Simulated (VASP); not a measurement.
Single-point calculation of Ge (part 1 of 2)

The run: single-point calculation of Ge (8 atoms in the cell). Method and program: Kohn-Sham DFT of a periodic cell, PBEsol, VASP PAW PBE potentials, recommended, no spin polarisation (VASP 6.6.1).

The structure derives from an entry of the Crystallography Open Database. It belongs to a series of runs on one base structure; here: grid = ENCUT=250 dk=0.45 cell=2x2x1 ISMEAR=0 SIGMA=0.05 LREAL=Auto EDIFF=1e-06.

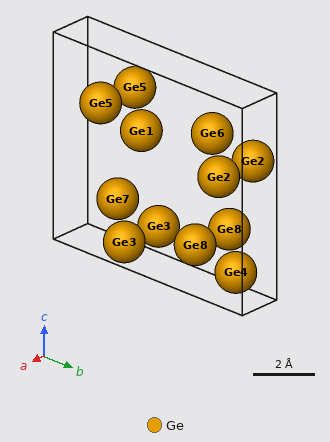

Figure 1. The structure (spheres-only view of the reduced cell, seen slightly off an axis; atoms are numbered from 1 in the order of the input). An atom can appear more than once, as a periodic image.

INCAR:
```
SYSTEM = Ge
PREC     = Accurate       ! precision mode
ENCUT    = 250            ! plane-wave cutoff, eV
EDIFF    = 1E-6           ! SCF threshold, eV
ISMEAR   = 0              ! smearing method
SIGMA    = 0.05           ! smearing width, eV
LREAL    = Auto         
LASPH    = .TRUE.         ! aspherical terms in the spheres
NELM     = 120            ! most SCF steps
ALGO     = Fast           ! electronic algorithm
ISIF     = 2              ! what is computed and relaxed
LWAVE    = .FALSE.        ! write WAVECAR
LCHARG   = .FALSE.        ! write CHGCAR
GGA      = PS             ! functional
NBANDS   = 64             ! bands
```

KPOINTS:
```
regular mesh
0
G
  5 5 5
  0 0 0
```

POSCAR:
```
Ge
1.0
    0.0000000000      5.6578200000      5.6578200000
    5.6578200000      0.0000000000      5.6578200000
    2.8289100000      2.8289100000      0.0000000000
Ge
8
Direct
    0.3750000000      0.3750000000      0.7500000000
    0.3750000000      0.8750000000      0.7500000000
    0.8750000000      0.3750000000      0.7500000000
    0.8750000000      0.8750000000      0.7500000000
    0.2500000000      0.2500000000      0.5000000000
    0.2500000000      0.7500000000      0.5000000000
    0.7500000000      0.2500000000      0.5000000000
    0.7500000000      0.7500000000      0.5000000000
```

Launched with:
```bash
cat potpaw_PBE.64/Ge_d/POTCAR > POTCAR
mpirun -np 1 vasp_std > vasp.out
```

OSZICAR:
```
N       E                     dE             d eps       ncg     rms          rms(c)
DAV:   1     0.105481117647E+04    0.10548E+04   -0.37730E+04  3944   0.288E+03
DAV:   2     0.136868032133E+03   -0.91794E+03   -0.89553E+03  3456   0.741E+02
DAV:   3    -0.297149411686E+02   -0.16658E+03   -0.16107E+03  3776   0.191E+02
DAV:   4    -0.392266778255E+02   -0.95117E+01   -0.94376E+01  3888   0.522E+01
DAV:   5    -0.394045463419E+02   -0.17787E+00   -0.17759E+00  3768   0.742E+00    0.672E+00
RMM:   6    -0.389028820263E+02    0.50166E+00   -0.33331E-01  4118   0.439E+00    0.379E+00
RMM:   7    -0.386914386841E+02    0.21144E+00   -0.42893E-01  4148   0.431E+00    0.332E-01
RMM:   8    -0.386948093726E+02   -0.33707E-02   -0.59505E-02  4109   0.140E+00    0.205E-01
RMM:   9    -0.386966006980E+02   -0.17913E-02   -0.10428E-02  5046   0.454E-01    0.157E-01
RMM:  10    -0.386969453066E+02   -0.34461E-03   -0.21540E-03  4197   0.277E-01    0.453E-02
RMM:  11    -0.386969232424E+02    0.22064E-04   -0.56569E-04  4398   0.124E-01    0.717E-03
RMM:  12    -0.386969412547E+02   -0.18012E-04   -0.18423E-04  4826   0.553E-02    0.766E-03
RMM:  13    -0.386969448404E+02   -0.35857E-05   -0.27414E-05  3877   0.199E-02    0.889E-04
RMM:  14    -0.386969455176E+02   -0.67719E-06   -0.10043E-05  3121   0.947E-03    0.756E-04
RMM:  15    -0.386969457399E+02   -0.22224E-06   -0.22279E-06  2648   0.467E-03
   1 F= -.38696946E+02 E0= -.38696591E+02  d E =-.709146E-03
```

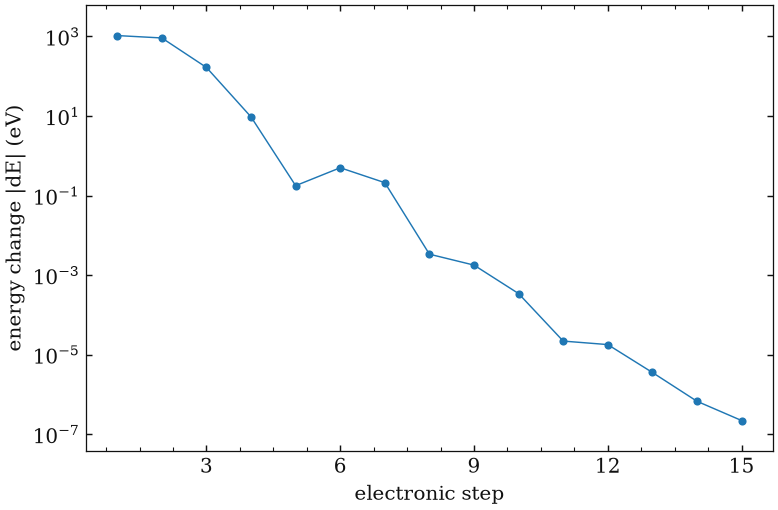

Figure 2. Convergence of the self-consistent field: energy change |dE| against the electronic step. It takes 15 electronic steps. The density is held fixed in the first few steps, and dE rises again when its update begins.

Parts of OUTCAR:
```
SYSTEM = Ge
   PREC = Accurate
   ENCUT = 250
   EDIFF = 1E-6
   ISMEAR = 0
   LREAL = Auto
   LASPH = .TRUE.
   NELM = 120
   ISIF = 2
   GGA = PS

 Found     27 irreducible k-points:

 Following reciprocal coordinates:
            Coordinates               Weight
  0.000000  0.000000  0.000000      1.000000
  0.200000  0.000000  0.000000      4.000000
  0.400000  0.000000  0.000000      4.000000
  0.200000  0.200000  0.000000      2.000000
  0.400000  0.200000  0.000000      4.000000
 -0.400000  0.200000  0.000000      4.000000
   k-points           NKPTS =     27   k-points in BZ     NKDIM =     27   number of bands    NBANDS=     64
   number of dos      NEDOS =    301   number of ions     NIONS =      8
   total plane-waves  NPLWV =  42336
   dimension x,y,z NGX =    42 NGY =   42 NGZ =   24
   dimension x,y,z NGXF=    84 NGYF=   84 NGZF=   48
   ions per type =               8
   NGX,Y,Z   is equivalent  to a cutoff of   8.73,  8.73,  9.97 a.u.
   NGXF,Y,Z  is equivalent  to a cutoff of  17.45, 17.45, 19.95 a.u.
 SYSTEM =  Ge
   PREC   = accura    normal or accurate (medium, high low for compatibility)
   ISTART =      0    job   : 0-new  1-cont  2-samecut
   ICHARG =      2    charge: 1-file 2-atom 10-const
   ISPIN  =      1    spin polarized calculation?
   LNONCOLLINEAR =      F non collinear calculations
   LSORBIT =      F    spin-orbit coupling
   LASPH  =      T    aspherical Exc in radial PAW
   ENCUT  =  250.0 eV  18.37 Ry    4.29 a.u.  10.32 10.32  5.16*2*pi/ulx,y,z
   NELM   =    120;   NELMIN=  2; NELMDL= -5     # of ELM steps
   EDIFF  = 0.1E-05   stopping-criterion for ELM
   LREAL  =      T    real-space projection
   EDIFFG = 0.1E-04   stopping-criterion for IOM
   NSW    =      0    number of steps for IOM
   IBRION =     -1    ionic relax: 0-MD 1-quasi-New 2-CG
   NFREE  =      0    steps in history (QN), initial steepest desc. (CG)
   ISIF   =      2    stress and relaxation
   ISYM   =      2    0-nonsym 1-usesym 2-fastsym
   POTIM  = 0.5000    time-step for ionic-motion
   TEBEG  =    0.0;   TEEND  =   0.0 temperature during run
   PSTRESS=    0.0 pullay stress
   NELECT =     112.0000    total number of electrons
   NUPDOWN=      -1.0000    fix difference up-down
   EMIN   =  10.00;   EMAX   =-10.00  energy-range for DOS
   EFERMI =   0.00;   METHOD = LEGACY
   ISMEAR =     0;   SIGMA  =   0.05  broadening in eV -4-tet -1-fermi 0-gaus
   EFERMI_NEDOS =   21; number of points for ismear=-14 and -15
   IALGO  =     68    algorithm
   IMIX   =      4    mixing-type and parameters
     AMIX     =   0.40;   BMIX     =  1.00
     AMIX_MAG =   1.60;   BMIX_MAG =  1.00
  volume/ion in A,a.u.               =      22.64       152.78
  Fermi-wavevector in a.u.,A,eV,Ry     =   1.394756  2.635708 26.468033  1.945346
  Thomas-Fermi vector in A             =   2.518275
   LORBIT       =      0    0 simple, 1 ext, 2 COOP (PROOUT), +10 PAW based schemes
   GGA     = PS    functional components
   LHFCALC =     F    Hartree Fock is set to
   AEXX    =    0.0000 exact exchange contribution
   IVDW    =     0    specifies the selected vdW correction
   LEPSILON=     F    determine dielectric tensor
   LRPA    =     F    only Hartree local field effects (RPA)
 non-spin polarized calculation
 RMM-DIIS sequential band-by-band and
 Gauss-broadening in eV      SIGMA  =   0.05
  energy-cutoff  :      250.00
  volume of cell :      181.11
 maximum number of plane-waves:      1643
 NGX is ok and might be reduce to    42
   NGX = 21   NGY = 21   NGZ = 11

 number of electron     111.9999904 magnetization

 Free energy of the ion-electron system (eV)
  ---------------------------------------------------
  ext. energy  EPLUGINS =         0.00000000
  ---------------------------------------------------
  free energy    TOTEN  =       -38.69694574 eV

  energy without entropy =      -38.69623659  energy(sigma->0) =      -38.69659117

 E-fermi :   4.8724     XC(G=0): -10.1241     alpha+bet :-10.4155

 val. band max:        4.8556838910   @ k =   0.0000   0.0000   0.0000
 cond. band min:       4.9655453227   @ k =   0.0000   0.0000   0.0000
 fundamental gap:      0.1098614317
 Fermi energy:         4.8724243420

 k-point     1 :       0.0000    0.0000    0.0000
  band No.  band energies     occupation
      1     -20.1339      2.00000
      2     -20.1339      2.00000
      3     -20.1320      2.00000
      4     -20.1320      2.00000
      5     -20.1288      2.00000
      6     -20.1250      2.00000
      7     -20.0837      2.00000
      8     -20.0805      2.00000
      9     -20.0722      2.00000
     10     -20.0683      2.00000
     11     -20.0680      2.00000
     12     -20.0648      2.00000
     13     -20.0648      2.00000
     14     -20.0512      2.00000
     15     -20.0473      2.00000
     16     -20.0204      2.00000
     17     -20.0204      2.00000
     18     -20.0182      2.00000
     19     -20.0182      2.00000
     20     -19.9462      2.00000
     21     -19.9462      2.00000
     22     -19.9019      2.00000
     23     -19.8977      2.00000
     24     -19.8926      2.00000
     25     -19.8926      2.00000
     26     -19.8899      2.00000
     27     -19.8899      2.00000
     28     -19.8832      2.00000
     29     -19.8832      2.00000
     30     -19.8781      2.00000
     31     -19.8743      2.00000
     32     -19.8739      2.00000
     33     -19.8414      2.00000
     34     -19.8382      2.00000
     35     -19.8306      2.00000
     36     -19.8306      2.00000
     37     -19.8286      2.00000
     38     -19.8286      2.00000
     39     -19.8195      2.00000
     40     -19.8156      2.00000
     41      -7.9418      2.00000
     42      -5.8464      2.00000
     43      -5.8464      2.00000
     44      -4.0509      2.00000
     45      -4.0495      2.00000
     46      -2.7722      2.00000
     47      -2.7722      2.00000
     48       1.7699      2.00000
     49       1.7723      2.00000
     50       3.4468      2.00000
     51       3.4468      2.00000
     52       3.4496      2.00000
     53       3.4496      2.00000
     54       4.8288      1.78245
     55       4.8529      1.41906
     56       4.8530      1.41747
     57       4.8557      1.36414
     58       4.9655      0.00844
     59       4.9655      0.00844
     60       5.5160      0.00000
     61       5.5167      0.00000
     62       7.3850      0.00000
     63       7.3851      0.00000
     64       7.3882      0.00000

 k-point     2 :       0.2000    0.0000    0.0000
  band No.  band energies     occupation
      1     -20.1375      2.00000
      2     -20.1343      2.00000
      3     -20.1287      2.00000
      4     -20.1206      2.00000
      5     -20.1164      2.00000
      6     -20.1144      2.00000
      7     -20.0882      2.00000
      8     -20.0848      2.00000
      9     -20.0822      2.00000
     10     -20.0594      2.00000
     11     -20.0589      2.00000
     12     -20.0558      2.00000
     13     -20.0546      2.00000
     14     -20.0485      2.00000
     15     -20.0249      2.00000
     16     -20.0245      2.00000
     17     -20.0225      2.00000
     18     -20.0198      2.00000
     19     -20.0182      2.00000
     20     -19.9738      2.00000
     21     -19.9385      2.00000
     22     -19.9142      2.00000
     23     -19.9042      2.00000
     24     -19.8893      2.00000
     25     -19.8851      2.00000
     26     -19.8834      2.00000
     27     -19.8825      2.00000
     28     -19.8808      2.00000
     29     -19.8792      2.00000
     30     -19.8723      2.00000
     31     -19.8704      2.00000
     32     -19.8665      2.00000
     33     -19.8344      2.00000
     34     -19.8315      2.00000
     35     -19.8300      2.00000
     36     -19.8280      2.00000
     37     -19.8274      2.00000
     38     -19.8203      2.00000
     39     -19.8174      2.00000
     40     -19.8155      2.00000
     41      -7.8195      2.00000
     42      -6.2240      2.00000
     43      -5.7854      2.00000
     44      -4.7225      2.00000
     45      -3.2991      2.00000
     46      -2.6817      2.00000
     47      -2.1450      2.00000
     48       1.4034      2.00000
     49       1.8870      2.00000
     50       2.4879      2.00000
     51       2.9686      2.00000
     52       3.2108      2.00000
     53       3.5332      2.00000
     54       3.5360      2.00000
     55       4.6215      2.00000
     56       4.6243      2.00000
     57       5.0494      0.00000
     58       5.5973      0.00000
     59       5.8343      0.00000
     60       5.9419      0.00000
     61       6.3487      0.00000
     62       7.6945      0.00000
     63       7.7051      0.00000
     64       7.9634      0.00000
```
